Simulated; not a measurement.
## Geometry relaxation of SiH3BrF (charge −1)

The run: geometry relaxation of SiH3BrF, charge −1, SMILES [Br-].[SiH3]F. Method and program: RKS PBE-D4/def2-SVPD.

Figures and captions count atoms from 1; the log counts them from 0 in places.

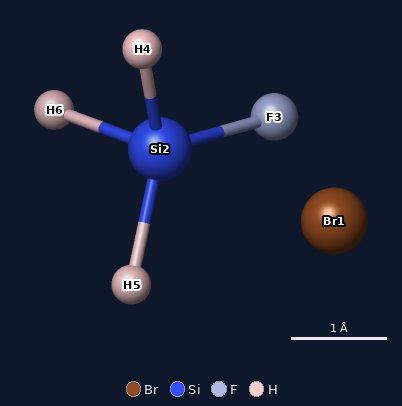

Fig. 1: The starting structure (ball-and-stick view, seen at a tilt; atoms are numbered from 1 in the order of the input). Bond lengths as drawn: F–Si 1.62 Å and H–Si 1.46 to 1.52 Å.

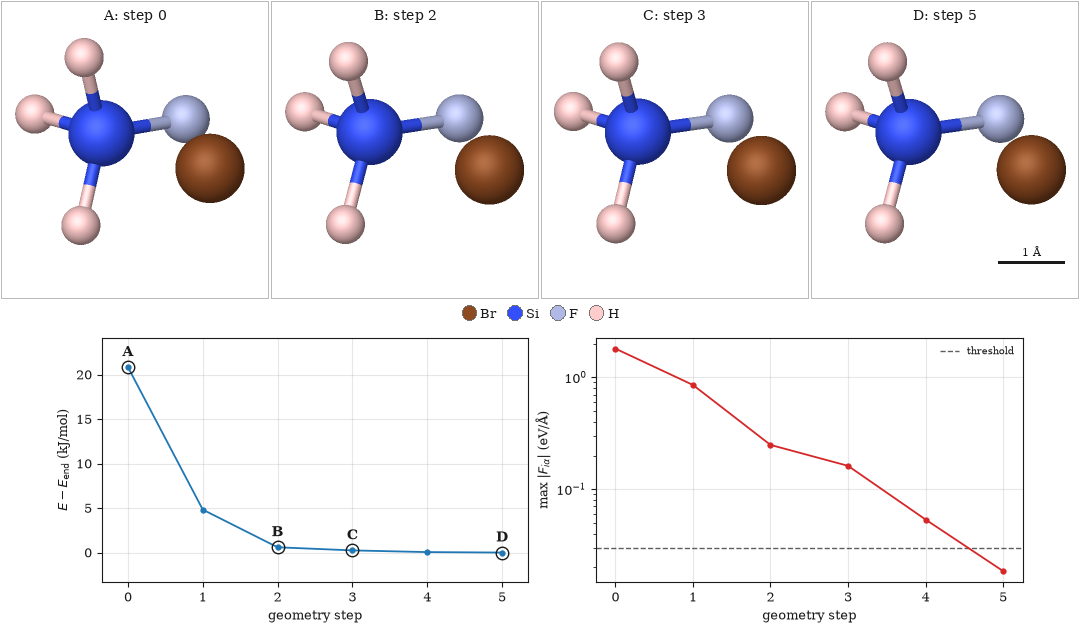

Fig. 2: Frames of the relaxation (ball-and-stick view, seen at a tilt) above the curves, on which the letters mark them (the first geometry is step 0 here and step 1 in the log).

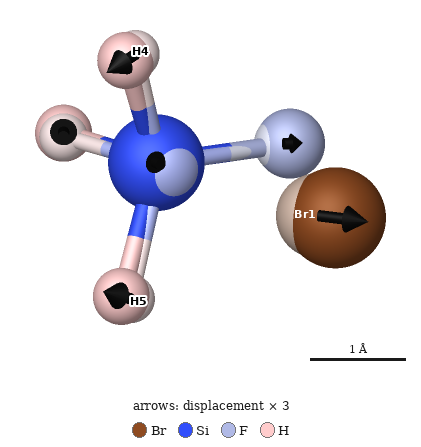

Fig. 3: Start (faint) and end (solid) with the displacements as black arrows, magnified 3 times (ball-and-stick view, seen at a tilt). The two geometries are laid on each other by the best rigid fit. Br1 moves most after the best rigid fit: 0.19 Å. Largest moves by element: Br 0.19 Å, H 0.15 Å, Si 0.09 Å, F 0.07 Å. Distances before and after: Si2–F3 1.619 → 1.679 Å, Si2–H4 1.458 → 1.499 Å, Si2–H6 1.519 → 1.541 Å. Among the angles that change: H4–Si2–H5 131.3° → 117.5°, H4–Si2–H6 97.7° → 102.3°, F3–Si2–H4 112.0° → 116.5°. Over 5 geometry steps the energy falls by 20.8 kJ/mol. Largest force component: 1.8 eV/Å at the start, 0.019 eV/Å at the end. (Atoms are counted from 1 in the order of the input.)

These pictures come from the run below.

### Input
```yaml
crystal:
  periodic: [false, false, false]
  atoms:
    - {symbol: Br, position_ang: [0.374000, 0.199900, -2.344200]}
    - {symbol: Si, position_ang: [0.025100, 0.010400, 0.282400]}
    - {symbol: F, position_ang: [-1.398800, -0.700700, -0.014200]}
    - {symbol: H, position_ang: [-0.049900, 1.459900, 0.144700]}
    - {symbol: H, position_ang: [1.143600, -0.914000, 0.135800]}
    - {symbol: H, position_ang: [-0.094000, -0.055500, 1.795500]}
basis:
  gaussian: {orbitals: def2-SVPD}
total_charge: -1
hamiltonian: {xc: pbe, dispersion: d4}
relax: {f_tol: 0.03, max_steps: 250}
```

Launch command:
```bash
dft run in.yaml --threads 4 --pin off --events-out ev --progress --plain --max-ram 9574MiB
```

### What the program printed
```
Functional definition: PBE
  name "PBE"
  cite "Perdew, Burke & Ernzerhof, Phys. Rev. Lett. 77, 3865 (1996) doi:10.1103/PhysRevLett.77.3865"
  parent pbe
  parameter kappa = 0.804
  parameter beta = 0.06672455060314922
  exchange = pbe_x(kappa = kappa, mu = beta*pi^2/3)
  correlation = pbe_c(beta = beta)
1044 factors; their error is unknown
mean field evaluation 1: about -80661.2081 eV, gradient 2.9e1 eV
mean field evaluation 2: about -80659.1425 eV, gradient 4.7e1 eV
mean field evaluation 4: about -80663.0416 eV, gradient 1.8e0 eV
mean field evaluation 8: about -80663.0158 eV, gradient 1.5e-2 eV
mean field -80663.01577171 eV, -2964.3111542545 hartree, gradient 6.4e-5 eV, S^2 0.000000; 0 other end points of the search recorded, 0 dependent functions left out
the calculation of the forces begins
reference -80663.01581855 eV, -2964.3111559759 hartree; 31, 31 occupied and 81, 81 virtual orbitals, 1044 factors
relax step   1: F+E_penalty+E_count = -80663.14039614 eV  Δ(F+E_penalty+E_count) = +0.000e0 eV  max|allowed force component| = 1.806e0 eV/Å  Δτ_max = 0.0000 Å  (25 SCF iters, accepted)
these checks for a lower state are left out or cut short: starts, cluster_reference, orbital_swaps, neighbouring_geometries, increment
1044 factors; their error is unknown
mean field evaluation 16: about -80663.2170 eV, gradient 1.1e-1 eV
mean field -80663.18388721 eV, -2964.3173323850 hartree, gradient 1.4e-5 eV, S^2 0.000000; 0 other end points of the search recorded, 0 dependent functions left out
the calculation of the forces begins
reference -80663.18393448 eV, -2964.3173341225 hartree; 31, 31 occupied and 81, 81 virtual orbitals, 1044 factors
relax step   2: F+E_penalty+E_count = -80663.30634686 eV  Δ(F+E_penalty+E_count) = -1.660e-1 eV  max|allowed force component| = 8.549e-1 eV/Å  Δτ_max = 0.0960 Å  (28 SCF iters, accepted)
these checks for a lower state are left out or cut short: starts, cluster_reference, orbital_swaps, neighbouring_geometries, increment
1044 factors; their error is unknown
mean field -80663.23144738 eV, -2964.3190801890 hartree, gradient 2.4e-5 eV, S^2 0.000000; 0 other end points of the search recorded, 0 dependent functions left out
the calculation of the forces begins
reference -80663.23149434 eV, -2964.3190819151 hartree; 31, 31 occupied and 81, 81 virtual orbitals, 1044 factors
relax step   3: F+E_penalty+E_count = -80663.35016438 eV  Δ(F+E_penalty+E_count) = -4.382e-2 eV  max|allowed force component| = 2.487e-1 eV/Å  Δτ_max = 0.0801 Å  (28 SCF iters, accepted)
these checks for a lower state are left out or cut short: starts, cluster_reference, orbital_swaps, neighbouring_geometries, increment
1044 factors; their error is unknown
mean field evaluation 32: about -80663.2371 eV, gradient 3.2e-5 eV
mean field -80663.23709333 eV, -2964.3192876741 hartree, gradient 1.3e-5 eV, S^2 0.000000; 0 other end points of the search recorded, 0 dependent functions left out
the calculation of the forces begins
reference -80663.23714000 eV, -2964.3192893893 hartree; 31, 31 occupied and 81, 81 virtual orbitals, 1044 factors
relax step   4: F+E_penalty+E_count = -80663.35380718 eV  Δ(F+E_penalty+E_count) = -3.643e-3 eV  max|allowed force component| = 1.617e-1 eV/Å  Δτ_max = 0.0454 Å  (28 SCF iters, accepted)
these checks for a lower state are left out or cut short: starts, cluster_reference, orbital_swaps, neighbouring_geometries, increment
1044 factors; their error is unknown
mean field -80663.23831483 eV, -2964.3193325632 hartree, gradient 8.6e-6 eV, S^2 0.000000; 0 other end points of the search recorded, 0 dependent functions left out
the calculation of the forces begins
reference -80663.23836166 eV, -2964.3193342843 hartree; 31, 31 occupied and 81, 81 virtual orbitals, 1044 factors
relax step   5: F+E_penalty+E_count = -80663.35577252 eV  Δ(F+E_penalty+E_count) = -1.965e-3 eV  max|allowed force component| = 5.350e-2 eV/Å  Δτ_max = 0.0168 Å  (28 SCF iters, accepted)
these checks for a lower state are left out or cut short: starts, cluster_reference, orbital_swaps, neighbouring_geometries, increment
1044 factors; their error is unknown
mean field -80663.23785104 eV, -2964.3193155192 hartree, gradient 9.6e-6 eV, S^2 0.000000; 0 other end points of the search recorded, 0 dependent functions left out
the calculation of the forces begins
reference -80663.23789800 eV, -2964.3193172449 hartree; 31, 31 occupied and 81, 81 virtual orbitals, 1044 factors
relax step   6: F+E_penalty+E_count = -80663.35631818 eV  Δ(F+E_penalty+E_count) = -5.457e-4 eV  max|allowed force component| = 1.851e-2 eV/Å  Δτ_max = 0.0278 Å  (29 SCF iters, accepted)
1044 factors; their error is unknown
mean field evaluation 64: about -80663.2379 eV, gradient 5.3e-5 eV
mean field -80663.23785104 eV, -2964.3193155192 hartree, gradient 9.9e-6 eV, S^2 0.000000; 1 other end points of the search recorded, 0 dependent functions left out
the calculation of the forces begins
reference -80663.23789800 eV, -2964.3193172449 hartree; 31, 31 occupied and 81, 81 virtual orbitals, 1044 factors
Total energy: -80663.35636514 eV, -2964.3236708322 hartree
Atom 0 at     0.316183     0.170499    -2.520517 Å, force     0.002219     0.001085     0.001960 eV/Å
Atom 1 at    -0.001031    -0.002268     0.369314 Å, force     0.006826     0.003765    -0.006868 eV/Å
Atom 2 at    -1.454871    -0.729985    -0.048876 Å, force     0.018288     0.009020     0.018506 eV/Å
Atom 3 at     0.090764     1.478865     0.158074 Å, force    -0.004109    -0.014286    -0.000478 eV/Å
Atom 4 at     1.240631    -0.812084     0.147318 Å, force    -0.014001     0.005191    -0.000229 eV/Å
Atom 5 at    -0.191675    -0.105028     1.894686 Å, force    -0.009223    -0.004775    -0.012892 eV/Å
Dipole moment:     0.047645     0.022381     0.321875 e Å
```

### Trajectory as extended XYZ (Å, eV, eV/Å), 6 frames, from step=1 to step=6
```
6
Properties=species:S:1:pos:R:3:forces:R:3 step=1 energy=-80663.14040
Br    0.3740    0.1999   -2.3442    0.0335   0.0153  -0.5528
Si    0.0251    0.0104    0.2824    0.6838   0.3434   0.5690
F    -1.3988   -0.7007   -0.0142   -1.8063  -0.9093  -0.4566
H    -0.0499    1.4599    0.1447    0.2581   0.8796  -0.1003
H     1.1436   -0.9140    0.1358    0.8477  -0.3158  -0.1115
H    -0.0940   -0.0555    1.7955   -0.0169  -0.0132   0.6522
6
Properties=species:S:1:pos:R:3:forces:R:3 step=2 energy=-80663.30635
Br    0.3323    0.1767   -2.4275    0.0495   0.0276  -0.2418
Si    0.0122    0.0048    0.3250    0.4567   0.2206   0.3787
F    -1.4191   -0.7107   -0.0646   -0.8549  -0.4295  -0.0865
H     0.0082    1.4866    0.1569    0.1854   0.1660  -0.0334
H     1.1981   -0.8816    0.1445    0.2382   0.0520  -0.0312
H    -0.1317   -0.0758    1.8658   -0.0748  -0.0368   0.0142
6
Properties=species:S:1:pos:R:3:forces:R:3 step=3 energy=-80663.35016
Br    0.3401    0.1831   -2.5070   -0.0487  -0.0256  -0.0071
Si   -0.0076   -0.0059    0.3550    0.2487   0.1322   0.2070
F    -1.4681   -0.7368   -0.0175   -0.0625  -0.0322  -0.1354
H     0.0832    1.4853    0.1428   -0.0281  -0.1728   0.0376
H     1.2415   -0.8223    0.1329   -0.1526   0.0772   0.0362
H    -0.1890   -0.1034    1.8938    0.0432   0.0213  -0.1384
6
Properties=species:S:1:pos:R:3:forces:R:3 step=4 energy=-80663.35381
Br    0.3438    0.1851   -2.5522   -0.0174  -0.0096   0.0137
Si   -0.0092   -0.0068    0.3905    0.1617   0.0877  -0.0260
F    -1.4584   -0.7320   -0.0289   -0.0287  -0.0153  -0.0186
H     0.0804    1.4729    0.1409   -0.0256  -0.1049   0.0479
H     1.2298   -0.8171    0.1308   -0.0972   0.0393   0.0470
H    -0.1864   -0.1021    1.9189    0.0072   0.0028  -0.0640
6
Properties=species:S:1:pos:R:3:forces:R:3 step=5 energy=-80663.35577
Br    0.3331    0.1790   -2.5409   -0.0091  -0.0046   0.0257
Si   -0.0030   -0.0032    0.3770    0.0535   0.0261   0.0283
F    -1.4546   -0.7298   -0.0363   -0.0316  -0.0157  -0.0246
H     0.0775    1.4771    0.1534    0.0085  -0.0335  -0.0036
H     1.2312   -0.8215    0.1429   -0.0211   0.0266  -0.0046
H    -0.1842   -0.1016    1.9039   -0.0002   0.0011  -0.0212
6
Properties=species:S:1:pos:R:3:forces:R:3 step=6 energy=-80663.35632
Br    0.3162    0.1705   -2.5205    0.0022   0.0011   0.0020
Si   -0.0010   -0.0023    0.3693    0.0068   0.0038  -0.0069
F    -1.4549   -0.7300   -0.0489    0.0183   0.0090   0.0185
H     0.0908    1.4789    0.1581   -0.0041  -0.0143  -0.0005
H     1.2406   -0.8121    0.1473   -0.0140   0.0052  -0.0002
H    -0.1917   -0.1050    1.8947   -0.0092  -0.0048  -0.0129
```

### Summary

| quantity | value |
| --- | --- |
| outcome | converged |
| total energy | −80663.3564 eV |
| mean-field energy | −80663.2379 eV |
| dispersion energy | −0.1185 eV |
| SCF solution under orbital rotations | stable |
| largest force (length of the vector) at the end | 0.028 eV/Å |
| hardware | 4 threads of Arm Neoverse V1, 23 GiB of memory available, shared host |
| wall time | 7 s (CPU time 25 s) |
| peak memory | 0.16 GiB |
